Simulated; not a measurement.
# V_Li (+1) in a 64-atom cell of LiF (Fm-3m), part 2 of 2

Aim: the structure, spin and electronic states of V_Li in LiF (Fm-3m) with charge +1. The model is a cell of 64 host atoms with 1 Li taken out.

Plane-wave PAW DFT, PBEsol; relaxation and single points of a defect supercell at fixed charge in a uniform background.

So far: Starting point; Geometry, PBEsol.

## (2) Geometry, PBEsol (continued)

Level of this step: plane-wave PAW DFT, PBEsol; relaxation of all atoms of a defect supercell at fixed charge in a uniform background; PAW set soft_1.

Step by step:

| step | energy less that of the first step (eV) | largest force component (eV/Å) |
| --- | --- | --- |
| 1 | 0.0000 | 0.5766 |
| 2 | -0.2568 | 0.3590 |
| 3 | -0.5325 | 0.0944 |
| 4 | -0.5545 | 0.0236 |
| 5 | -0.5573 | 0.0179 |
| 6 | -0.5568 | 0.0182 |
| 7 | -0.5573 | 0.0179 |

Relaxation step 6 was tried and not accepted.

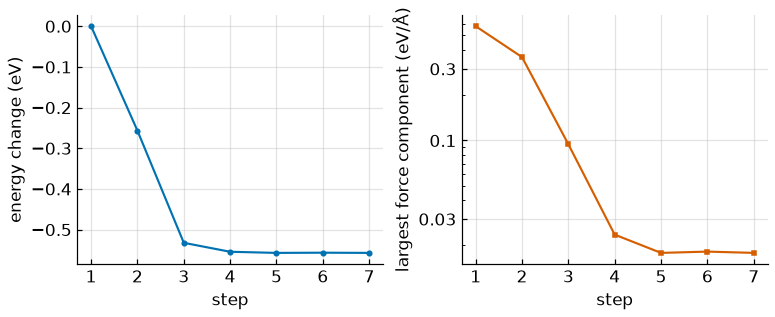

Energy and largest force along the relaxation.

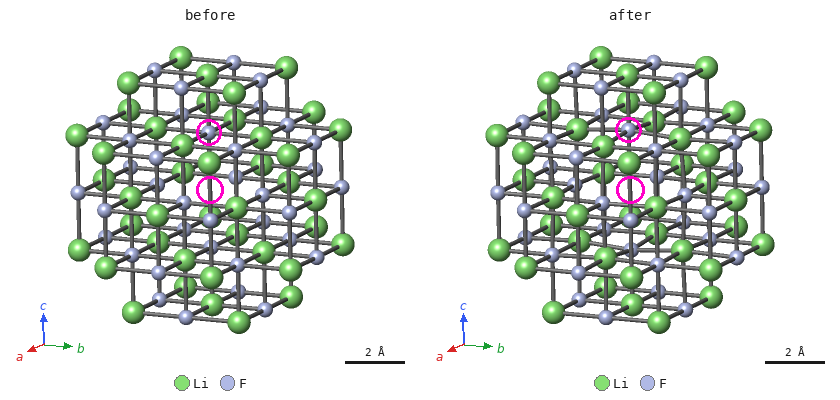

Before and after: the atoms that start within 5 Å of the centre. F60, which moves most, is ringed if it is among them. A ring with no atom in it marks the empty centre.

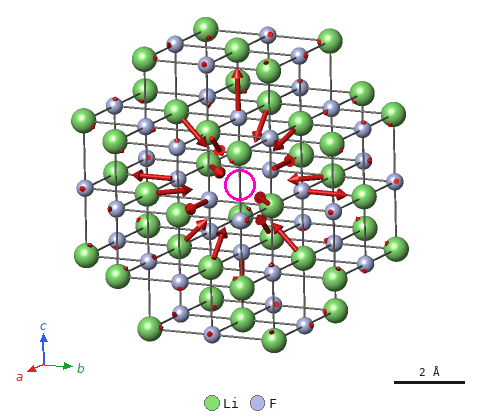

Displacements in the relaxation from the typed sites near the centre, exaggerated, the mean shift taken out; the longest in the cell stands for 0.09 Å. A ring marks the centre wherever it is empty.

The atoms that moved most (Å, from the sites as typed, ahead of the random displacement, the mean shift of all atoms taken out):

| atom | dx | dy | dz | length |
| --- | --- | --- | --- | --- |
| F60 | -0.001 | -0.001 | 0.093 | 0.093 |
| F53 | 0.001 | 0.001 | -0.092 | 0.092 |
| F62 | 0.092 | -0.001 | -0.001 | 0.092 |
| F31 | -0.091 | 0.001 | 0.001 | 0.091 |
| F46 | 0.002 | -0.091 | 0.000 | 0.091 |
| F61 | -0.002 | 0.091 | -0.001 | 0.091 |
| Li51 | -0.056 | 0.000 | 0.056 | 0.079 |
| Li44 | -0.056 | 0.056 | 0.000 | 0.079 |

The largest force component ends at 0.0179 eV/Å, within the tolerance of 0.02 eV/Å. The energy fell by 0.56 eV, counted from the randomly displaced start.

The atoms nearest to the centre after the run:

| atom | distance (Å) |
| --- | --- |
| F61 | 2.089 |
| F31 | 2.092 |
| F53 | 2.094 |
| F60 | 2.097 |
| F62 | 2.098 |
| F46 | 2.100 |
| Li28 | 2.749 |
| Li50 | 2.750 |
| Li27 | 2.753 |
| Li51 | 2.755 |
| Li42 | 2.759 |
| Li44 | 2.760 |
| Li59 | 2.760 |
| Li57 | 2.761 |
| Li19 | 2.762 |
| Li12 | 2.762 |

## (3) Single point on the relaxed structure

Defect states can disperse in a cell of this size, so the energy is taken again at a 2×2×2 shifted mesh, on the relaxed structure. This run also reports how far each state near the gap is spread, and the spin density at the nuclei.

The sampling is now a 2×2×2 shifted mesh.

qp1_M2.point/input.yaml reads:

```yaml
crystal:
  checkpoint: "../qp1_M2.relax.run"
  host: checkpoint
total_charge: 1
basis:
  ecutwfc: 420
  xc_grid: 2
hamiltonian:
  xc: pbesol
  pseudopotentials: { kind: paw, paw: { folder: soft_1 }, xc_functional: pbe }
kpoints:
  mp_grid: { grid: [2, 2, 2], shift: [0.5, 0.5, 0.5] }
magnetization:
  spin_polarized: true
  initial_magnetization: 2
  spin_locking: { lock_magnetization: hard }
scf:
  occupations: { method: fermi_dirac, width: 0.01 }
  max_iter: 60
output:
  forces: true
  eigenvalues: true
  charged_corrections:
    epsilon: 2.09
    static_epsilon: 9.46
    defect_position: [0.5, 0.5, 0.5]
  eigenstates: { localisation: true }
  populations: true
  efg: {}
checkpoint:
  read: "../qp1_M2.relax.run"
  write: "../qp1_M2.point.run"
  compress: false
  write_wavefunctions: false
  write_every: 100000
```

Launch:

```console
> dft run input.yaml --threads 4 --pin off --max-ram 7536MiB --backend cpu --events-out ev --progress --plain --runs-dir out
```

Numbers of over 12 decimals in the logs are rounded to 6 here.

Output:

```text
[...]
crystal.checkpoint: the structure is that of <dir>, a `relax` run, at its step 7: its result, under pbesol at a charge of 1 e; 63 atoms read, 0 with a starting moment; crystal.structure_sha256 for this input is
[...]
Crystal: 63 atoms, lattice volume = 514.534 Å³
Basis set: ecut = 420 eV, 10059 PW (Γ), exchange–correlation on 108×108×108 points (8 copies of the dense FFT grid, shifted against one another)
Bands: 222, of which v1, the nominal top of the filled ones, is band 158 counted from 1 (157 counted from 0)
Symmetry: 1 space group operations
[...]
k-points: 4 of 8 (time reversal used)
[...]
Starting moments: Σ|m| = 2 μB on 63 of 63 sites; this step starts from the density that it was given
[...]
SCF iter   1: F=—  HF=-32000.957725 eV  |F-HF|=—  |Δ(HF+E_count)|=         —  Δρ=6.42e-3 (↑5.36e-5 ↓6.42e-3)  dr2=1.38e-1  dr2_m=4.91e-2  M=2.000 μB ∫|m|=2.124 μB  β_m=0.30  ethr=4.43e-5  ⟨swp⟩=7.0  Hψ=10801  notcnv=0
[...]
spin=Collinear: Kerker preconditioning applied to the charge; magnetization (m = ρ↑ − ρ↓) channel mixes plain (no charge-response kernel on spin).
SCF iter   2: F=—  HF=-32000.954155 eV  |F-HF|=—  |Δ(HF+E_count)|=   3.57e-3  Δρ=3.87e-3 (↑6.27e-4 ↓3.87e-3)  dr2=3.21e-2  dr2_m=1.67e-2  M=2.000 μB ∫|m|=2.119 μB  β_m=0.32  ethr=4.36e-5  ⟨swp⟩=2.0  Hψ=2251  notcnv=0
[...]
SCF iter  21: F=-32000.952486 eV  HF=-32000.952486 eV  |F-HF|=4.25e-9  |Δ(HF+E_count)|=   1.38e-9  Δρ=8.16e-7 (↑3.86e-7 ↓8.16e-7)  dr2=4.33e-9  dr2_m=5.95e-10  M=2.000 μB ∫|m|=2.117 μB  ethr=1.32e-11  ⟨swp⟩=2.0  Hψ=2808  notcnv=0
SCF 1 converged in 21 iterations: F = -32000.952486 eV  dr2 = 4.33e-9
[...]
SCF converged after 21 iterations
Stability checked in part: among states of this total moment the steps that led to this state did not find it unstable. No probe was made; neither looks for a lower state of another moment (fixed_total_moment; see scf.lower_state_search)
Magnetization: 2.0000 μB (159.0000 up, 157.0000 down)
Absolute magnetization: 2.1172 μB (∫|ρ↑−ρ↓|, with the PAW one-centre terms)
[...]
Per-site moments (μB) at R_I (Å): [(-0.000143976, 0.825874), (-0.000324593, 0.823981), (-0.000325568, 0.824006), [... 60 left out ...]
Free energy (F): -32000.952486 eV
[...]
Internal energy: -32000.929937 eV  (E = F + TS)
E sigma→0 (E₀):  -32000.941212 eV
Entropy (-TS):   -0.022549 eV (-0.358 meV/atom)
Fermi energy:    0.758533 (↑ 5.513915, ↓ 0.758532) eV
[...]
--- Forces (eV/Å), atoms counted from 1 ---
  atom   1  Li     0.00014429     0.00045500    -0.00005441
  atom   2  Li     0.00916202    -0.01216287    -0.01469900
  [... 24 atoms left out ...]
  atom  27  Li    -0.01783098    -0.00136221     0.01453373
  atom  28  Li    -0.01423187     0.01719969     0.00038223
  [... 2 atoms left out ...]
  atom  31  F      0.00433666    -0.01325941    -0.01225665
  [... 14 atoms left out ...]
  atom  46  F     -0.01266330     0.00473956    -0.01070215
  [... 3 atoms left out ...]
  atom  50  Li     0.00229408     0.01718411    -0.01380159
  atom  51  Li     0.01709484     0.00163995    -0.01607644
  [... 1 atom left out ...]
  atom  53  F     -0.01456965    -0.01298560     0.00563671
  [... 6 atoms left out ...]
  atom  60  F      0.01121504     0.01251990    -0.00687779
  atom  61  F      0.01379905    -0.00275427     0.01116979
  atom  62  F     -0.00525122     0.01191313     0.01269976
  [... 1 atom left out ...]
  max |Σ_I F_I| component: 6.96e-5 eV/Å
--- PAW observables at the nuclei: V_zz in 10²¹ V/m², potentials from the cell's mean, atoms counted from 1 ---
  [... 52 lines on atoms farther from the defect left out ...]
  atom  27  Li V_zz =    +0.015061   η = 0.0428   by run symmetry: allowed
            electrostatic potential = -166.503924 V   contact ρ = 92.992773 e/Å³   contact ρ_s (e/Å³): all electrons -0.007282, valence -0.007174
  atom  28  Li V_zz =    +0.015623   η = 0.0296   by run symmetry: allowed
[...]
atom  31  F  V_zz =    +1.255902   η = 0.0247   by run symmetry: allowed
[...]
atom  46  F  V_zz =    +1.230555   η = 0.0147   by run symmetry: allowed
[...]
atom  50  Li V_zz =    +0.015156   η = 0.0362   by run symmetry: allowed
[...]
atom  51  Li V_zz =    +0.015515   η = 0.0406   by run symmetry: allowed
[...]
atom  53  F  V_zz =    +1.240056   η = 0.0147   by run symmetry: allowed
[...]
atom  60  F  V_zz =    +1.211092   η = 0.0156   by run symmetry: allowed
[...]
atom  61  F  V_zz =    +1.283752   η = 0.0161   by run symmetry: allowed
[...]
atom  62  F  V_zz =    +1.229256   η = 0.0029   by run symmetry: allowed
[...]
--- Charged-cell corrections in eV (Makov–Payne, q = +1.000 e, ε = 2.090 of the electrons, 9.460 with the ions) ---
[...]
E_corr1          = +1.219764  (monopole, q²α_M/2εL)
  F Makov-Payne    = n/a  (the rows are of the electrons' constant alone; dft place-levels tells what screens the charge)
[...]
--- Band table (eV; the first three rows and the last of 8) ---
[...]
[... further k-points left out ...]
--- Löwdin populations: 63 sites ---
  site symbol       q [e]    m [muB]
     0     Li      2.2179    -0.0009
     1     Li      2.2176    -0.0011
  [... 24 atoms left out ...]
    26     Li      2.2152    -0.0017
    27     Li      2.2152    -0.0017
  [... 2 atoms left out ...]
    30      F      7.6455     0.1109
  [... 14 atoms left out ...]
    45      F      7.6459     0.1104
  [... 3 atoms left out ...]
    49     Li      2.2152    -0.0017
    50     Li      2.2152    -0.0017
  [... 1 atom left out ...]
    52      F      7.6460     0.1102
  [... 6 atoms left out ...]
    59      F      7.6465     0.1096
    60      F      7.6450     0.1115
    61      F      7.6460     0.1102
  [... 1 atom left out ...]
  spilling = 0.005483 (of n_electrons = 316.000000)
```

Wall time 1.8 min (4 threads of Arm Neoverse V1, shared host); peak memory 2.5 GiB.

In the SCF lines HF is the Harris–Foulkes energy and dr2 the Hartree energy of the density residual, in eV; the loop may stop once dr2 is under the threshold and the program's other checks hold. Hψ counts applications of the Hamiltonian.

Under PBEsol at a 2×2×2 shifted mesh the largest force component on this structure is 0.02 eV/Å.

From eigenstates.tsv, first k-point; energies on the run's zero. The participation number counts the atoms that a state is spread over, of 63; bands count from 0.

| spin | band | energy (eV) | occupation | participation | largest share on | share |
| --- | --- | --- | --- | --- | --- | --- |
| down | 151 | 0.561 | 1.00 | 21.7 | F46 | 0.07 |
| down | 152 | 0.605 | 1.00 | 30.0 | F6 | 0.06 |
| down | 153 | 0.605 | 1.00 | 30.0 | F5 | 0.06 |
| down | 154 | 0.668 | 1.00 | 29.4 | F14 | 0.04 |
| down | 155 | 0.748 | 0.75 | 17.6 | F46 | 0.11 |
| down | 156 | 0.748 | 0.73 | 17.6 | F60 | 0.12 |
| down | 157 | 0.770 | 0.24 | 29.3 | F53 | 0.06 |
| down | 158 | 0.770 | 0.23 | 28.8 | F61 | 0.06 |
| down | 159 | 10.392 | 0.00 | 62.9 | Li1 | 0.02 |
| down | 160 | 11.398 | 0.00 | 50.2 | F8 | 0.03 |
| down | 161 | 11.434 | 0.00 | 52.7 | F21 | 0.03 |
| up | 153 | 0.494 | 1.00 | 32.4 | F60 | 0.05 |
| up | 154 | 0.566 | 1.00 | 29.6 | F16 | 0.04 |
| up | 155 | 0.596 | 1.00 | 29.2 | F46 | 0.05 |
| up | 156 | 0.596 | 1.00 | 29.1 | F53 | 0.05 |
| up | 157 | 0.646 | 1.00 | 34.6 | F22 | 0.03 |
| up | 158 | 0.646 | 1.00 | 34.6 | F5 | 0.03 |
| up | 159 | 10.374 | 0.00 | 62.9 | Li1 | 0.02 |
| up | 160 | 11.372 | 0.00 | 49.8 | F8 | 0.03 |
| up | 161 | 11.412 | 0.00 | 52.3 | F21 | 0.03 |
| up | 162 | 11.412 | 0.00 | 52.3 | F14 | 0.03 |
| up | 163 | 11.602 | 0.00 | 57.1 | Li1 | 0.03 |

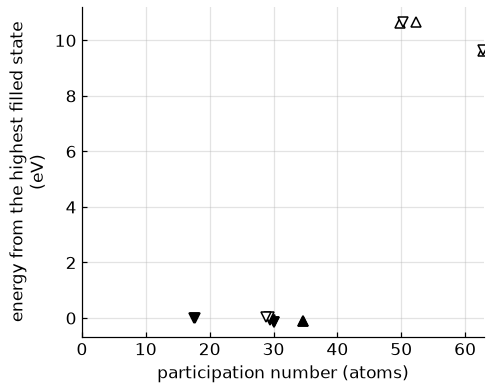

States next to the filling edge at the first k-point: energy against spread. Filled marks are occupied, open marks empty; triangles up and down are the spins.

Löwdin populations of the atoms near the centre, and their excess over far atoms of the same element, which can also hold differences between inequivalent host sites (the log counts sites from 0):

| atom | distance from the centre (Å) | electrons | excess |
| --- | --- | --- | --- |
| F61 | 2.09 | 7.645 | -0.033 |
| F31 | 2.09 | 7.646 | -0.033 |
| F53 | 2.09 | 7.646 | -0.032 |
| F60 | 2.10 | 7.646 | -0.032 |
| F62 | 2.10 | 7.646 | -0.032 |
| F46 | 2.10 | 7.646 | -0.032 |
| Li28 | 2.75 | 2.215 | -0.002 |
| Li50 | 2.75 | 2.215 | -0.002 |

The largest moments in the atoms' spheres: F61 0.10, F31 0.10, F46 0.10, F62 0.10, F53 0.10, F60 0.10 μB.

Isotropic hyperfine couplings from the contact spin densities (Fermi contact term with core polarisation, no dipolar part), the largest:

| atom | isotope | distance from the centre (Å) | contact spin density (e/Å³) | A (MHz) |
| --- | --- | --- | --- | --- |
| F61 | 19F | 2.09 | 0.0185 | 5.8 |
| F31 | 19F | 2.09 | 0.0184 | 5.7 |
| F46 | 19F | 2.10 | 0.0183 | 5.7 |
| F53 | 19F | 2.09 | 0.0182 | 5.7 |
| F62 | 19F | 2.10 | 0.0182 | 5.7 |
| F60 | 19F | 2.10 | 0.0181 | 5.6 |
| F15 | 19F | 4.47 | 0.0107 | 3.3 |
| F29 | 19F | 4.48 | 0.0107 | 3.3 |
| F55 | 19F | 4.48 | 0.0107 | 3.3 |
| F45 | 19F | 4.48 | 0.0107 | 3.3 |

From the caveats of place-levels on the PBEsol run of this state at a 2×2×2 shifted mesh, each cut to its opening words:

- charge +1 (2 μB): it parts from the run at its places by a charge that spreads by about 3.1 Å along one vector (1.4 Å or more is wide), by its potential at epsilon 2.09, taken [...]
- charge +1 (2 μB): a band-filling correction moves a carrier to the host's band edge, which changes its energy by -0.154 eV

## (4) Summary of results

| Property | Result |
| --- | --- |
| charge | +1 |
| total moment | 2.00 μB, locked in the input |
| energy gained in the first finished relaxation of this state as set up | 0.56 eV, from the randomly displaced start |
| largest displacement from the ideal sites | 0.09 Å |
| atoms nearest to the centre | F 2.09, F 2.09, F 2.09, F 2.10, F 2.10, F 2.10 Å |
| states at the filling edge | filled in part |
| largest moment in an atom's sphere | 0.10 μB on F61; 5 others come within a tenth of that |

**Reading.** At charge +1 the cell relaxes by 0.56 eV from its start (a figure that depends in part on that start) in its first finished relaxation; after the last one (PBEsol) atoms stand up to 0.09 Å from the ideal sites. place-levels (PBEsol) holds charge +1 at 2 μB (lowest) and 0 μB (0.04 eV over the lowest), and puts (+1/0) at 0.00 eV (with band filling) above the valence top, with a gap of 9.06 eV. The energy fell by 0.557 eV from the randomly displaced start; against the sites as typed, F60 ends farthest off, by 0.09 Å, once the mean shift is taken out. Against a neutral run at the same places, place-levels reads the difference in charge as wide (3.14 Å where it is widest against the cell, wide from 1.39 Å); the carrier so read can be that of either run. Under PBEsol at a 2×2×2 shifted mesh, some levels at the filling edge are filled in part, under a smearing of 0.01 eV. Under PBEsol at a 2×2×2 shifted mesh, the place-levels run that reads this state adds a band-filling term of -0.15 eV, which it does where it finds carriers beyond a band edge of the host. Under PBEsol the spin or a carrier reads as spread out; as far as it is, those hyperfine couplings shrink as the cell grows and aren't those of a centre alone. Limits: the images are only 8.0 Å apart; PBEsol makes the gap too small and tends to spread out bound carriers.

[Logs are printed without paths, hosts, clocks, repeated set-up lines and the standing remarks that a program may print on its own settings, such as how far it seeks lower states.]

[Hosts, paths, dates, database ids (printed as entryN), source tags and the programs' standing remarks are cut or masked in the printed files.]

[A defect's name tells the site on which it was built; relaxed atoms can leave that site.]

[For some hosts the program warned that the k-mesh of the response run may be too coarse for force constants and the static dielectric constant; such warnings are not shown here.]
